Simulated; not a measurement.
# SiN (quartet): wave-function methods side by side at distance Si1–N2 = 1.889 Å, 6-31G

Aim: climb from Hartree-Fock through coupled cluster and multireference methods for SiN (quartet) at one geometry and basis, and see what each rung misses.

Program: an electronic-structure code, Gaussian basis. Level of theory: 6-31G, core rule «outside noble gas», up to 6 orbitals frozen. These are calculated values, not measurements.

Plan: UHF; CCSD(T) on ROHF; CCSD(T) on UHF; BCCD(T) on ROHF; CISD; CCSDT(Q) on ROHF; CCSDT(Q) on UHF; CISDTQ; CCSDTQ on ROHF; CCSDTQ on UHF; CASSCF and MRCISD+Q, 5 electrons in 5 orbitals; CASSCF and NEVPT2, 5 electrons in 5 orbitals; CASSCF and MRCISD+Q, 9 electrons in 8 orbitals; CASSCF and NEVPT2, 9 electrons in 8 orbitals; Full CI.

23 further runs of the same task are left out: 1 for a known fault of the program, 19 that didn't finish, 3 set aside as unsound or not needed.

## (1) The system

The geometry derives from a PBE0/def2-TZVP stationary point (not a proven minimum). One bond is set to the value named and the two fragments are kept rigid.

2 atoms, charge 0, spin multiplicity 4.

Atoms are counted from 1 here; the program's logs count them from 0.

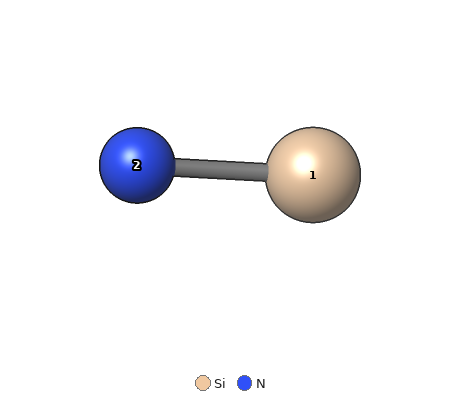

The geometry (silicon light orange, nitrogen blue); atoms are numbered from 1 in the order of the file.

Geometry (Å):

```
Si    0.0000    0.0000    0.0000
N     0.0000    0.0000    1.8891
```

In the tables R marks a restricted open-shell determinant and U an unrestricted one; 'pair' is the active space of 5 electrons in 5 orbitals; 'valence' is the active space of 9 electrons in 8 orbitals; energies count from the table's Hartree-Fock row.

## (2) UHF

in.yaml reads:

```yaml
crystal:
  periodic: [false, false, false]
  atoms:
    - {symbol: Si, position_ang: [0.000000, 0.000000, 0.000000]}
    - {symbol: N, position_ang: [0.000000, 0.000000, 1.889128]}
basis:
  gaussian: {orbitals: 6-31G}
magnetization: {spin_polarized: true, initial_magnetization: 3}
hamiltonian: {xc: hf}
output: {orbitals: {seedname: orbitals}}
```

The run is started by

```
$ dft run in.yaml --threads 1 --pin off --events-out ev --progress --plain --max-ram 2393MiB
```

The program printed:

```text
Functional definition: HF
  name "HF"
  cite "Fock, Z. Phys. 61, 126 (1930) doi:10.1007/BF01340294"
  parent pbe
  exchange = exact_x
  correlation = 0
272 factors; integrals over basis functions are off by at most 1.2e-4 eV
mean field evaluation 1: about -9336.2985 eV, gradient 9.8e0 eV
mean field evaluation 2: about -9336.3747 eV, gradient 9.8e0 eV
mean field evaluation 4: about -9337.3511 eV, gradient 1.9e0 eV
mean field evaluation 8: about -9337.4720 eV, gradient 1.6e-1 eV
mean field evaluation 16: about -9337.4739 eV, gradient 2.7e-5 eV
mean field evaluation 32: about -9338.6653 eV, gradient 2.1e-5 eV
mean field evaluation 64: about -9338.6641 eV, gradient 1.8e-1 eV
mean field evaluation 96: about -9337.9954 eV, gradient 2.9e0 eV
mean field evaluation 128: about -9337.6179 eV, gradient 4.5e0 eV
mean field evaluation 160: about -9337.4732 eV, gradient 8.4e-2 eV
mean field evaluation 192: about -9338.0203 eV, gradient 1.8e-1 eV
mean field evaluation 224: about -9328.4065 eV, gradient 7.3e0 eV
mean field -9338.66532354 eV, -343.1896206655 hartree, gradient 8.5e-6 eV, S^2 3.781448; 9 other end points of the search recorded, 0 dependent functions left out
reference -9338.66532354 eV, -343.1896206655 hartree; 12, 9 occupied and 10, 13 virtual orbitals, 272 factors
Total energy: -9338.66532354 eV, -343.1896206655 hartree
```

It took 0.45 s on 1 thread of Arm Neoverse V1, shared host.

From the report: ⟨S²⟩ of the determinant 3.781 (pure quartet: 3.75).

## (3) CCSD(T) on ROHF

in.yaml reads:

```yaml
crystal:
  periodic: [false, false, false]
  atoms:
    - {symbol: Si, position_ang: [0.000000, 0.000000, 0.000000]}
    - {symbol: N, position_ang: [0.000000, 0.000000, 1.889128]}
basis:
  gaussian: {orbitals: 6-31G}
magnetization: {spin_polarized: false, initial_magnetization: 3}
correlation: {method: ccsd_t, electrons: outside_noble_gas}
```

Same command.

The program printed (excerpt; [...] marks lines left out):

```text
Functional definition: HF
  name "HF"
  cite "Fock, Z. Phys. 61, 126 (1930) doi:10.1007/BF01340294"
  parent pbe
[...]
272 factors; integrals over basis functions are off by at most 1.2e-4 eV
[...]
mean field -9338.54625197 eV, -343.1852448659 hartree, gradient 8.2e-6 eV, S^2 3.750000; 16 other end points of the search recorded, 0 dependent functions left out
[...]
determinant -9338.54625197 eV, -343.1852448659 hartree, with singles and doubles -9341.36708845 eV, -343.2889086946 hartree
determinant -9337.71784271 eV, -343.1548013871 hartree, with singles and doubles -9341.18193569 eV, -343.2821044559 hartree
determinant -9337.32073460 eV, -343.1402079331 hartree, with singles and doubles -9340.58993785 eV, -343.2603489368 hartree
determinant -9332.07428266 eV, -342.9474043808 hartree, with singles and doubles -9336.93763363 eV, -343.1261292321 hartree
determinant -9338.54625197 eV, -343.1852448659 hartree, with singles and doubles -9341.36876746 eV, -343.2889703968 hartree
determinant -9337.71784271 eV, -343.1548013871 hartree, with singles and doubles -9341.24088628 eV, -343.2842708503 hartree
6 core orbitals not correlated: weight in the atoms' cores, before any rotation towards them, 1.000 or more for the frozen orbitals, at most 0.000 for the correlated occupied ones
reference -9337.71784271 eV, -343.1548013871 hartree; 6, 3 occupied and 10, 13 virtual orbitals, 272 factors
second order -2.59046587 eV of doubles, -0.04910231 eV of singles
cycle   1  -3.52304381 eV  change   -2.4e-7 eV  update   4.1e-6
perturbative correction -0.24548587 eV, -0.0090214395 hartree
WARN: the results are in doubt because among natural orbitals full CI differs from the method by -0.230 eV
Total energy: -9341.48637240 eV, -343.2932922987 hartree
In doubt: among natural orbitals full CI differs from the method by -0.230 eV
```

Wall time 1.6 s (1 thread of Arm Neoverse V1, shared host).

From the report: correlation -3.7685 eV; T1 0.076; largest double amplitude 0.22. The program marks this result as in doubt; its last lines say why.

## (4) CCSD(T) on UHF

in.yaml, as its differences from that of step 3:

```diff
@@ -7,3 +7,3 @@
   gaussian: {orbitals: 6-31G}
-magnetization: {spin_polarized: false, initial_magnetization: 3}
+magnetization: {spin_polarized: true, initial_magnetization: 3}
 correlation: {method: ccsd_t, electrons: outside_noble_gas}
```

Launched as before.

The program printed (excerpt; [...] marks lines left out):

```text
Functional definition: HF
  name "HF"
  cite "Fock, Z. Phys. 61, 126 (1930) doi:10.1007/BF01340294"
  parent pbe
[...]
272 factors; integrals over basis functions are off by at most 1.2e-4 eV
[...]
mean field -9338.66532354 eV, -343.1896206655 hartree, gradient 2.1e-6 eV, S^2 3.781448; 16 other end points of the search recorded, 0 dependent functions left out
determinant -9338.66532354 eV, -343.1896206655 hartree, with singles and doubles -9341.36872899 eV, -343.2889689832 hartree
determinant -9338.02245300 eV, -343.1659956089 hartree, with singles and doubles -9341.20754060 eV, -343.2830454190 hartree
determinant -9337.47393988 eV, -343.1458381232 hartree, with singles and doubles -9340.60223506 eV, -343.2608008507 hartree
determinant -9335.57854184 eV, -343.0761835304 hartree, with singles and doubles -9338.58680940 eV, -343.1867353240 hartree
determinant -9338.66532354 eV, -343.1896206655 hartree, with singles and doubles -9341.37062362 eV, -343.2890386097 hartree
determinant -9338.02245300 eV, -343.1659956089 hartree, with singles and doubles -9341.29188046 eV, -343.2861448518 hartree
[...]
6 core orbitals not correlated: weight in the atoms' cores, before any rotation towards them, 1.000 or more for the frozen orbitals, at most 0.000 for the correlated occupied ones
reference -9338.02245300 eV, -343.1659956089 hartree; 6, 3 occupied and 10, 13 virtual orbitals, 272 factors
second order -2.12749382 eV of doubles, -0.00000000 eV of singles
cycle   1  -3.26943042 eV  change   -3.0e-6 eV  update   4.1e-6
[...]
cycle   3  -3.26943846 eV  change   -2.3e-6 eV  update   1.6e-6
perturbative correction -0.20264143 eV, -0.0074469353 hartree
WARN: the results are in doubt because among natural orbitals full CI differs from the method by -0.139 eV
Total energy: -9341.49453289 eV, -343.2935921914 hartree
In doubt: among natural orbitals full CI differs from the method by -0.139 eV
```

Wall time 2.3 s (1 thread of Arm Neoverse V1, shared host).

From the report: ⟨S²⟩ of the determinant 4.257 (pure quartet: 3.75); correlation -3.4721 eV; T1 0.087; largest double amplitude 0.30. The determinant is far from a pure spin state, so its energy mixes those of several spin states (harmless only where they are near-degenerate, as at dissociation). Mind the lines of doubt at the end of the log.

## (5) BCCD(T) on ROHF

in.yaml reads:

```yaml
crystal:
  periodic: [false, false, false]
  atoms:
    - {symbol: Si, position_ang: [0.000000, 0.000000, 0.000000]}
    - {symbol: N, position_ang: [0.000000, 0.000000, 1.889128]}
basis:
  gaussian: {orbitals: 6-31G}
magnetization: {spin_polarized: false, initial_magnetization: 3}
correlation: {method: bccd_t, electrons: outside_noble_gas}
```

The command is unchanged.

The program printed (excerpt; [...] marks lines left out):

```text
Functional definition: HF
  name "HF"
  cite "Fock, Z. Phys. 61, 126 (1930) doi:10.1007/BF01340294"
  parent pbe
[...]
272 factors; integrals over basis functions are off by at most 1.2e-4 eV
[...]
mean field -9338.54625197 eV, -343.1852448659 hartree, gradient 8.2e-6 eV, S^2 3.750000; 16 other end points of the search recorded, 0 dependent functions left out
[...]
determinant -9338.54625197 eV, -343.1852448659 hartree, with singles and doubles -9341.36708845 eV, -343.2889086946 hartree
determinant -9337.71784271 eV, -343.1548013871 hartree, with singles and doubles -9341.18193569 eV, -343.2821044559 hartree
determinant -9337.32073460 eV, -343.1402079331 hartree, with singles and doubles -9340.58993785 eV, -343.2603489368 hartree
determinant -9332.07428266 eV, -342.9474043808 hartree, with singles and doubles -9336.93763363 eV, -343.1261292321 hartree
determinant -9338.54625197 eV, -343.1852448659 hartree, with singles and doubles -9341.36876746 eV, -343.2889703968 hartree
determinant -9337.71784271 eV, -343.1548013871 hartree, with singles and doubles -9341.24088628 eV, -343.2842708503 hartree
6 core orbitals not correlated: weight in the atoms' cores, before any rotation towards them, 1.000 or more for the frozen orbitals, at most 0.000 for the correlated occupied ones
reference -9337.71784271 eV, -343.1548013871 hartree; 6, 3 occupied and 10, 13 virtual orbitals, 272 factors
second order -2.59046587 eV of doubles, -0.04910231 eV of singles
cycle   1  -3.46781520 eV  change    5.5e-2 eV  update   4.5e-2
[...]
cycle  24  -3.50608270 eV  change    2.3e-6 eV  update   1.1e-6
perturbative correction -0.28226564 eV, -0.0103730709 hartree
WARN: the results are in doubt because among natural orbitals full CI differs from the method by -0.209 eV
Total energy: -9341.50619105 eV, -343.2940206206 hartree
In doubt: among natural orbitals full CI differs from the method by -0.209 eV
```

Wall time 1.9 s (1 thread of Arm Neoverse V1, shared host).

From the report: correlation -3.7883 eV; largest double amplitude 0.26. The program marks this result as in doubt; its last lines say why.

## (6) CISD

in.yaml, as its differences from that of step 5:

```diff
@@ -8,2 +8,2 @@
 magnetization: {spin_polarized: false, initial_magnetization: 3}
-correlation: {method: bccd_t, electrons: outside_noble_gas}
+correlation: {active_space: {ras: {orbitals: [3, 3, 10], electrons: 9, max_holes: 2, max_particles: 2}, fixed_orbitals: true}}
```

The command is unchanged.

The program printed (excerpt; [...] marks lines left out):

```text
Functional definition: HF
  name "HF"
  cite "Fock, Z. Phys. 61, 126 (1930) doi:10.1007/BF01340294"
  parent pbe
[...]
272 factors; integrals over basis functions are off by at most 1.2e-4 eV
[...]
mean field -9338.54625197 eV, -343.1852448659 hartree, gradient 8.2e-6 eV, S^2 3.750000; 16 other end points of the search recorded, 0 dependent functions left out
reference -9338.54625197 eV, -343.1852448659 hartree; 12, 9 occupied and 10, 13 virtual orbitals, 272 factors
state -9341.25161642 eV, -343.2846651758 hartree
Total energy: -9341.25161642 eV, -343.2846651758 hartree
```

It took 0.9 s on 1 thread of Arm Neoverse V1, shared host.

From the report: 3,223 determinants.

## (7) CCSDT(Q) on ROHF

in.yaml, as its differences from that of step 6:

```diff
@@ -8,2 +8,2 @@
 magnetization: {spin_polarized: false, initial_magnetization: 3}
-correlation: {active_space: {ras: {orbitals: [3, 3, 10], electrons: 9, max_holes: 2, max_particles: 2}, fixed_orbitals: true}}
+correlation: {method: ccsdt_q, electrons: outside_noble_gas}
```

Same command.

The program printed (excerpt; [...] marks lines left out):

```text
Functional definition: HF
  name "HF"
  cite "Fock, Z. Phys. 61, 126 (1930) doi:10.1007/BF01340294"
  parent pbe
[...]
459 factors; integrals over basis functions are off by at most 3.0e-8 eV
[...]
mean field -9338.54633579 eV, -343.1852479463 hartree, gradient 8.1e-6 eV, S^2 3.750000; 16 other end points of the search recorded, 0 dependent functions left out
[...]
determinant -9338.54633579 eV, -343.1852479463 hartree, with singles and doubles -9341.36717465 eV, -343.2889118625 hartree
determinant -9337.71792915 eV, -343.1548045637 hartree, with singles and doubles -9341.18201221 eV, -343.2821072680 hartree
determinant -9337.32084523 eV, -343.1402119987 hartree, with singles and doubles -9340.59004405 eV, -343.2603528396 hartree
determinant -9332.07439364 eV, -342.9474084592 hartree, with singles and doubles -9336.93773735 eV, -343.1261330440 hartree
determinant -9338.54633579 eV, -343.1852479463 hartree, with singles and doubles -9341.36885393 eV, -343.2889735747 hartree
determinant -9337.71792915 eV, -343.1548045637 hartree, with singles and doubles -9341.24095938 eV, -343.2842735366 hartree
[...]
6 core orbitals not correlated: weight in the atoms' cores, before any rotation towards them, 1.000 or more for the frozen orbitals, at most 0.000 for the correlated occupied ones
reference -9337.71792915 eV, -343.1548045637 hartree; 6, 3 occupied and 10, 13 virtual orbitals, 459 factors
second order -2.59048118 eV of doubles, -0.04910165 eV of singles
cycle   1  -2.91462732 eV  change   -2.7e-1 eV  update   1.2e-1
[...]
cycle  37  -4.03554702 eV  change    5.5e-8 eV  update   1.4e-7
perturbative correction -0.09577791 eV, -0.0035197733 hartree
WARN: these amplitudes may be one of several solutions (largest doubles amplitude 0.79, level shift 0.00 eV)
Total energy: -9341.84925408 eV, -343.3066279545 hartree
```

It took 5.5 s on 1 thread of Arm Neoverse V1, shared host.

From the report: correlation -4.1313 eV; T1 0.092; largest double amplitude 0.79. The report flags that the cluster equations may have other roots.

## (8) CCSDT(Q) on UHF

in.yaml, as its differences from that of step 7:

```diff
@@ -7,3 +7,3 @@
   gaussian: {orbitals: 6-31G}
-magnetization: {spin_polarized: false, initial_magnetization: 3}
+magnetization: {spin_polarized: true, initial_magnetization: 3}
 correlation: {method: ccsdt_q, electrons: outside_noble_gas}
```

Same command.

The program printed (excerpt; [...] marks lines left out):

```text
Functional definition: HF
  name "HF"
  cite "Fock, Z. Phys. 61, 126 (1930) doi:10.1007/BF01340294"
  parent pbe
[...]
459 factors; integrals over basis functions are off by at most 3.0e-8 eV
[...]
mean field -9338.66540975 eV, -343.1896238336 hartree, gradient 1.9e-6 eV, S^2 3.781449; 17 other end points of the search recorded, 0 dependent functions left out
determinant -9338.66540975 eV, -343.1896238336 hartree, with singles and doubles -9341.36881542 eV, -343.2889721594 hartree
determinant -9338.02253971 eV, -343.1659987952 hartree, with singles and doubles -9341.20761300 eV, -343.2830480799 hartree
determinant -9337.47404992 eV, -343.1458421673 hartree, with singles and doubles -9340.60234093 eV, -343.2608047414 hartree
determinant -9335.57867585 eV, -343.0761884548 hartree, with singles and doubles -9338.58693687 eV, -343.1867400085 hartree
determinant -9338.66540975 eV, -343.1896238336 hartree, with singles and doubles -9341.37070992 eV, -343.2890417812 hartree
determinant -9338.02253971 eV, -343.1659987952 hartree, with singles and doubles -9341.29195027 eV, -343.2861474173 hartree
[...]
6 core orbitals not correlated: weight in the atoms' cores, before any rotation towards them, 1.000 or more for the frozen orbitals, at most 0.000 for the correlated occupied ones
reference -9338.02253971 eV, -343.1659987952 hartree; 6, 3 occupied and 10, 13 virtual orbitals, 459 factors
second order -2.12750011 eV of doubles, -0.00000000 eV of singles
cycle   1  -2.47726654 eV  change   -3.5e-1 eV  update   1.0e-1
[...]
cycle  10  -3.73578107 eV  change   -1.8e-7 eV  update   3.9e-8
perturbative correction -0.09959289 eV, -0.0036599712 hartree
WARN: these amplitudes may be one of several solutions (largest doubles amplitude 0.88, level shift 0.00 eV)
Total energy: -9341.85791367 eV, -343.3069461886 hartree
```

Run time: 9.5 s. Hardware: 1 thread of Arm Neoverse V1, shared host.

From the report: ⟨S²⟩ of the determinant 4.257 (pure quartet: 3.75); correlation -3.8354 eV; T1 0.101; largest double amplitude 0.88. The determinant is far from a pure spin state, so its energy mixes those of several spin states (harmless only where they are near-degenerate, as at dissociation). The report flags that the cluster equations may have other roots.

## (9) CISDTQ

in.yaml reads:

```yaml
crystal:
  periodic: [false, false, false]
  atoms:
    - {symbol: Si, position_ang: [0.000000, 0.000000, 0.000000]}
    - {symbol: N, position_ang: [0.000000, 0.000000, 1.889128]}
basis:
  gaussian: {orbitals: 6-31G}
magnetization: {spin_polarized: false, initial_magnetization: 3}
correlation: {active_space: {ras: {orbitals: [3, 3, 10], electrons: 9, max_holes: 4, max_particles: 4}, fixed_orbitals: true}}
```

The command is unchanged.

The program printed (excerpt; [...] marks lines left out):

```text
Functional definition: HF
  name "HF"
  cite "Fock, Z. Phys. 61, 126 (1930) doi:10.1007/BF01340294"
  parent pbe
[...]
272 factors; integrals over basis functions are off by at most 1.2e-4 eV
[...]
mean field -9338.54625197 eV, -343.1852448659 hartree, gradient 8.2e-6 eV, S^2 3.750000; 16 other end points of the search recorded, 0 dependent functions left out
reference -9338.54625197 eV, -343.1852448659 hartree; 12, 9 occupied and 10, 13 virtual orbitals, 272 factors
state -9341.79050964 eV, -343.3044691364 hartree
Total energy: -9341.79050964 eV, -343.3044691364 hartree
```

Wall time 7.5 s (1 thread of Arm Neoverse V1, shared host).

From the report: 180,570 determinants.

## (10) CCSDTQ on ROHF

in.yaml, as its differences from that of step 9:

```diff
@@ -8,2 +8,2 @@
 magnetization: {spin_polarized: false, initial_magnetization: 3}
-correlation: {active_space: {ras: {orbitals: [3, 3, 10], electrons: 9, max_holes: 4, max_particles: 4}, fixed_orbitals: true}}
+correlation: {method: ccsdtq, electrons: outside_noble_gas}
```

The command is unchanged.

The program printed (excerpt; [...] marks lines left out):

```text
Functional definition: HF
  name "HF"
  cite "Fock, Z. Phys. 61, 126 (1930) doi:10.1007/BF01340294"
  parent pbe
[...]
459 factors; integrals over basis functions are off by at most 3.0e-8 eV
[...]
mean field -9338.54633579 eV, -343.1852479463 hartree, gradient 8.1e-6 eV, S^2 3.750000; 16 other end points of the search recorded, 0 dependent functions left out
[...]
determinant -9338.54633579 eV, -343.1852479463 hartree, with singles and doubles -9341.36717465 eV, -343.2889118625 hartree
determinant -9337.71792915 eV, -343.1548045637 hartree, with singles and doubles -9341.18201221 eV, -343.2821072680 hartree
determinant -9337.32084523 eV, -343.1402119987 hartree, with singles and doubles -9340.59004405 eV, -343.2603528396 hartree
determinant -9332.07439364 eV, -342.9474084592 hartree, with singles and doubles -9336.93773735 eV, -343.1261330440 hartree
determinant -9338.54633579 eV, -343.1852479463 hartree, with singles and doubles -9341.36885393 eV, -343.2889735747 hartree
determinant -9337.71792915 eV, -343.1548045637 hartree, with singles and doubles -9341.24095938 eV, -343.2842735366 hartree
[...]
6 core orbitals not correlated: weight in the atoms' cores, before any rotation towards them, 1.000 or more for the frozen orbitals, at most 0.000 for the correlated occupied ones
reference -9337.71792915 eV, -343.1548045637 hartree; 6, 3 occupied and 10, 13 virtual orbitals, 459 factors
second order -2.59048118 eV of doubles, -0.04910165 eV of singles
cycle   1  -2.91462732 eV  change   -2.7e-1 eV  update   1.2e-1
[...]
cycle  40  -4.09440268 eV  change    8.6e-8 eV  update   5.7e-7
WARN: these amplitudes may be one of several solutions (largest doubles amplitude 0.85, level shift 0.00 eV)
Total energy: -9341.81233182 eV, -343.3052710867 hartree
```

It took 42 s on 1 thread of Arm Neoverse V1, shared host; peak memory 0.29 GiB.

From the report: correlation -4.0944 eV; T1 0.094; largest double amplitude 0.85. The report flags that the cluster equations may have other roots.

(Part 1 of 2 ends here.)
